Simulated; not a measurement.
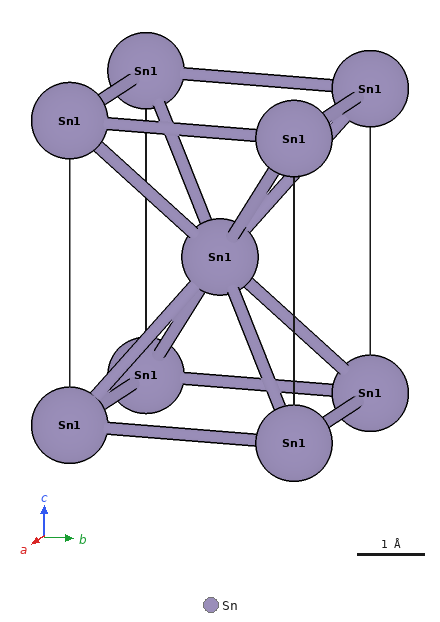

Figure 1. The structure (ball-and-stick view of the cell 2 times as large as that of the calculation, set on its symmetry axes, seen slightly off an axis; atoms are numbered from 1 in the order of the input). Near neighbours in the crystal (not all of them lie inside the picture): Sn has 12 Sn at 3.41 to 3.55 Å.

Single-point calculation, with input and output: Sn

The run: single-point calculation of Sn (Immm, 1 atom in the cell). Method and program: DFT PBE, scalar-relativistic, plane waves, PAW, no spin polarisation.

The structure derives from a Materials Project entry. Figures and captions count atoms from 1; the log counts them from 0 in places.

The input:
```yaml
crystal:
  lattice:
    - [-1.726539, 1.775547, 2.338342]
    - [1.726539, -1.775547, 2.338342]
    - [1.726539, 1.775547, -2.338342]
  atoms:
    - { symbol: Sn, position: [0.0, 0.0, 0.0] }
basis:
  ecutwfc: 420
kpoints:
  mp_grid: { grid: [8, 8, 8] }
hamiltonian:
  xc: pbe
scf:
  occupations: { method: gaussian, width: 0.1 }
output:
  forces: true
  stress: true
  eigenvalues: true
```

Hardware: 2 threads of Arm Neoverse V1, 24 GiB of memory available, shared host.

Command:
```bash
dft run input.yaml --threads 2 --pin off --max-ram 5120MiB --backend cpu --events-out ev --progress --plain --runs-dir out
```

What the program printed:
```
Engine: dft, aarch64-unknown-linux-gnu
Pseudopotentials: kind: paw
Pseudopotential: Sn, paw, valence charge 14, recommended cutoff 420 eV (normal), Sn.paw
Functional definition: PBE
  parameter kappa = 0.804
  parameter beta = 0.06672455060314922
  exchange = pbe_x(kappa = kappa, mu = beta*pi^2/3)
  correlation = pbe_c(beta = beta)
Crystal: 1 atoms, lattice volume = 28.673 Å³
Basis set: ecut = 420 eV, 547 PW (Γ), exchange–correlation on 48×48×48 points (8 copies of the dense FFT grid, shifted against one another)
Bands: 11, of which v1, the nominal top of the filled ones, is band 7 counted from 1 (6 counted from 0)
Symmetry: 8 space group operations
Space group: Immm (ITA 71), of the structure as read, at distance tolerance 3.1e-5 Å
k-points: 95 of 512
Non-local potential: Sn, projectors of the file, l = 0: 2, l = 1: 2, l = 2: 2, l = 3: 2
PAW form: soft (Blöchl's): semilocal exchange-correlation on the pseudo side does not see the compensation charge
PAW one-centre angular grid: Sn, 590 points (default); XC on 64 Gauss nodes
Initial density: superposition of atomic densities (neutral atoms: chi_scale 0, normalization atom), corrected by the library's trained network
Initial wavefunctions: pseudopotential atomic-orbital guess
Functional: x = pbe(κ = 0.804, μ = 0.2195149727645171), c = pbe(β = 0.06672455060314922)
SCF iter   1: F=—  HF=-6024.163879 eV  |F-HF|=—  |Δ(HF+E_count)|=         —  Δρ=8.44e-4  dr2=2.09e-4  ethr=1.77e-3  ⟨swp⟩=5.0  Hψ=6110  notcnv=0
preconditioner: auto → none  [metal: Δε(μ)=0.025 eV  Ē_g=22.865 eV  σ=0.100 eV  W_gap=0.14  n_scr=8 (ndim 8)  ℏωp=25.9 eV  f_vac=0.000  D(μ)=0.63/eV (n_scr^D=0)  sad-step TF]
SCF iter   2: F=—  HF=-6024.163365 eV  |F-HF|=—  |Δ(HF+E_count)|=   5.14e-4  Δρ=5.68e-4  dr2=9.07e-5  ethr=1.49e-6  ⟨swp⟩=2.1  Hψ=2377  notcnv=0
SCF iter   3: F=—  HF=-6024.163384 eV  |F-HF|=—  |Δ(HF+E_count)|=   1.86e-5  Δρ=1.92e-4  dr2=1.24e-5  ethr=6.48e-7  ⟨swp⟩=2.5  Hψ=1705  notcnv=0
SCF iter   4: F=—  HF=-6024.163380 eV  |F-HF|=—  |Δ(HF+E_count)|=   3.78e-6  Δρ=5.29e-5  dr2=1.19e-6  ethr=8.89e-8  ⟨swp⟩=2.7  Hψ=1813  notcnv=0
iter 5 did not close the SCF: its close was put off for the readings that it lacked (scf_convergence_deferred on its scf_iter line)
SCF iter   5: F=-6024.163379 eV  HF=-6024.163379 eV  |F-HF|=4.30e-9  |Δ(HF+E_count)|=   5.36e-7  Δρ=4.46e-6  dr2=4.17e-9  ethr=8.47e-9  ⟨swp⟩=2.0  Hψ=1661  notcnv=0
SCF iter   6: F=-6024.163379 eV  HF=-6024.163379 eV  |F-HF|=5.73e-11  |Δ(HF+E_count)|=   4.38e-9  Δρ=5.84e-7  dr2=1.21e-10  ethr=2.98e-11  ⟨swp⟩=2.6  Hψ=3544  notcnv=0
SCF 1 converged in 6 iterations: F = -6024.163379 eV  dr2 = 1.21e-10
  greatest PAW one-centre occupation: 0.991 electrons in one spin orbital (limit 2), on the Sn atom at site 0 (counted from 0), in its partial waves of l = 2
SCF converged after 6 iterations
Free energy (F): -6024.163379 eV
Harris-Foulkes:  -6024.163379 eV  (|F-HF|=5.73e-11)
Internal energy: -6024.160216 eV  (E = F + TS)
E sigma→0 (E₀):  -6024.161798 eV
Entropy (-TS):   -0.003163 eV (-3.163 meV/atom)
Fermi energy:    10.198737 eV
--- Per-component energies (eV) ---
  E_band       = -90.943175
  E_kinetic    = 185.265991
  E_local      = -860.785551  (includes V_loc(G=0)·N_el)
  E_nonlocal   = -32.811868
  E_hartree    = 532.792437
  E_xc         = -382.694419
  E_vxc        = -95.997864  (∫ρ·V_xc dr)
  E_paw        = -4134.408072  (= ΣΔE_a)
  E_vpaw       = -352.198350  (= ΣTr[D̂ρ^β])
  E_aug_tail   = -0.000000  (compensation charges beyond the density's cutoff)
  E_ewald      = -1331.518734
  E_smearing   = -0.003163  (= −TS)
  E_closure    = 0.000000  (closes the sum)
  Σ components = -6024.163379   (vs F -6024.163379, Δ=0.00e0)
--- Forces (eV/Å), atoms counted from 1 ---
  atom   1  Sn     0.00000000     0.00000000     0.00000000
  max |Σ_I F_I| component: 0.00e0 eV/Å
--- Stress (GPa, compression-positive) ---
       -1.105104      -0.000000      -0.000000
       -0.000000      -0.661663       0.000000
       -0.000000       0.000000      -1.748052
  P = ⅓ Tr σ = -1.1716 GPa (-11.716 kbar)
--- Band table (eV; the first three rows and the last of 95) ---
  k-point 0: bands = ["-11.4261", "-11.4147", "-11.3911", "-11.3617", "-11.3301", "-0.6212", "17.1752", "17.3154", "17.7217", "20.7493", "21.2408"]
  k-point 1: bands = ["-11.4308", "-11.3960", "-11.3752", "-11.3668", "-11.3273", "-0.2265", "15.8341", "15.8691", "16.2270", "18.8673", "20.8518"]
  k-point 2: bands = ["-11.4537", "-11.3907", "-11.3382", "-11.3345", "-11.3125", "0.9567", "12.8722", "13.9449", "14.2476", "17.2870", "17.6415"]
  k-point 94: bands = ["-11.4742", "-11.4340", "-11.2863", "-11.2606", "-11.2589", "5.6959", "7.0689", "11.3609", "11.9954", "14.7604", "15.5865"]
```

Summary:

```csv
quantity,value
outcome,converged
space group (tolerance 0.01 Å),Immm (71)
electrons treated,14
free energy,−6024.1634 eV
Fermi energy,10.199 eV
gap on the k-point mesh,none (metallic)
pressure,−1.17 GPa
largest force (length of the vector),under 0.001 eV/Å
wall time,1 s (CPU time 1.9 s)
peak memory,0.29 GiB
```
